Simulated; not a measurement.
## Run report: Si3H6O, single-point calculation

Si3H6O, multiplicity 7, SMILES [SiH3][SiH]1O[SiH2]1, computed with UKS B2PLYP/x2c-TZVPPall.

Some settings of this run were made unusual or wrong on purpose. The geometry comes from this level: PBE0-D4/def2-TZVP.

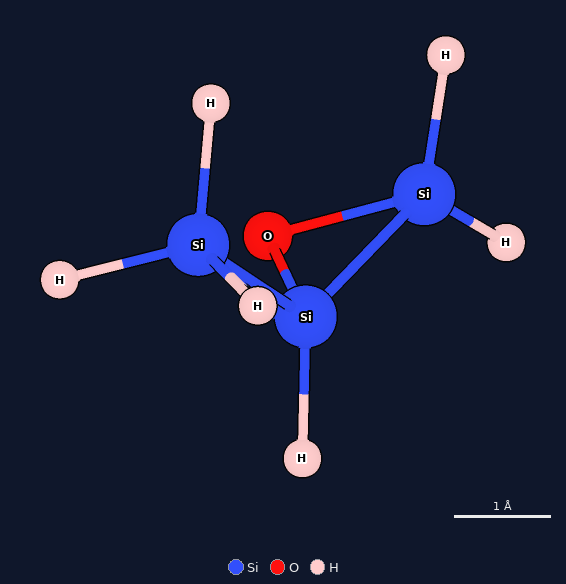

The structure (ball-and-stick view, seen at a tilt).

### What the run reported

- outcome: converged
- total energy: −25803.0366 eV
- mean-field energy: −25797.7400 eV
- ⟨S²⟩: 12.027
- SCF solution under orbital rotations: stable
- hardware: 2 threads of Arm Neoverse V2, 23 GiB of memory available, shared host
- wall time: 29 s (CPU time 55 s)
- peak memory: 0.76 GiB

### What went wrong

A setting was made wrong on purpose: spin. The run converged all the same; its numbers are those of the faulty input and shouldn't be used.

### The input
```yaml
crystal:
  periodic: [false, false, false]
  atoms:
    - {symbol: Si, position_ang: [-1.396932, 0.924992, -0.990216]}
    - {symbol: Si, position_ang: [-0.332816, -0.600695, 0.419094]}
    - {symbol: O, position_ang: [1.052366, -1.341076, -0.248960]}
    - {symbol: Si, position_ang: [1.779248, -0.481287, 1.013000]}
    - {symbol: H, position_ang: [-2.075650, 0.235697, -2.120792]}
    - {symbol: H, position_ang: [-2.414280, 1.670375, -0.200848]}
    - {symbol: H, position_ang: [-0.392845, 1.879096, -1.527716]}
    - {symbol: H, position_ang: [-1.264862, -1.575881, 1.048746]}
    - {symbol: H, position_ang: [2.411002, -1.339624, 2.044885]}
    - {symbol: H, position_ang: [2.717767, 0.577304, 0.565707]}
basis:
  gaussian: {orbitals: x2c-TZVPPall}
magnetization: {spin_polarized: true, initial_magnetization: 6}
hamiltonian: {xc: {name: B2PLYP}}
```

Run as:
```bash
dft run in.yaml --threads 2 --pin off --events-out ev --progress --plain --max-ram 4352MiB
```

### What the program printed
```
Functional definition: B2PLYP
  name "B2PLYP"
  cite "Grimme, J. Chem. Phys. 124, 034108 (2006) doi:10.1063/1.2148954"
  cite "Becke, Phys. Rev. A 38, 3098 (1988) doi:10.1103/PhysRevA.38.3098"
  cite "Lee, Yang & Parr, Phys. Rev. B 37, 785 (1988) doi:10.1103/PhysRevB.37.785"
  parameter a = 0.53
  parameter c = 0.27
  exchange = (1 - a)*b88_x + a*exact_x
  correlation = (1 - c)*lyp_c + c*(mp2_os + mp2_ss)
1385 factors; integrals over basis functions are off by at most 7.8e-4 eV
mean field evaluation 1: about -25793.5886 eV, gradient 2.8e1 eV
mean field evaluation 2: about -25794.0251 eV, gradient 2.8e1 eV
mean field evaluation 4: about -25797.4792 eV, gradient 4.3e0 eV
mean field evaluation 8: about -25797.6917 eV, gradient 8.3e-1 eV
mean field evaluation 16: about -25797.7387 eV, gradient 1.1e-1 eV
mean field evaluation 32: about -25797.7399 eV, gradient 6.0e-4 eV
mean field evaluation 64: about -25797.7377 eV, gradient 4.3e-1 eV
mean field -25797.73985343 eV, -948.0494532773 hartree, gradient 8.8e-6 eV, S^2 12.027001; 6 other end points of the search recorded, 0 dependent functions left out
16 core orbitals not correlated: weight in the atoms' cores, before any rotation towards them, 1.000 or more for the frozen orbitals, at most 0.000 for the correlated occupied ones
reference -25797.74004614 eV, -948.0494603593 hartree; 15, 9 occupied and 210, 216 virtual orbitals, 1385 factors
second order -19.61704261 eV of doubles, -0.00000000 eV of singles
Total energy: -25803.03664764 eV, -948.2441068744 hartree
Relativity: scalar
```
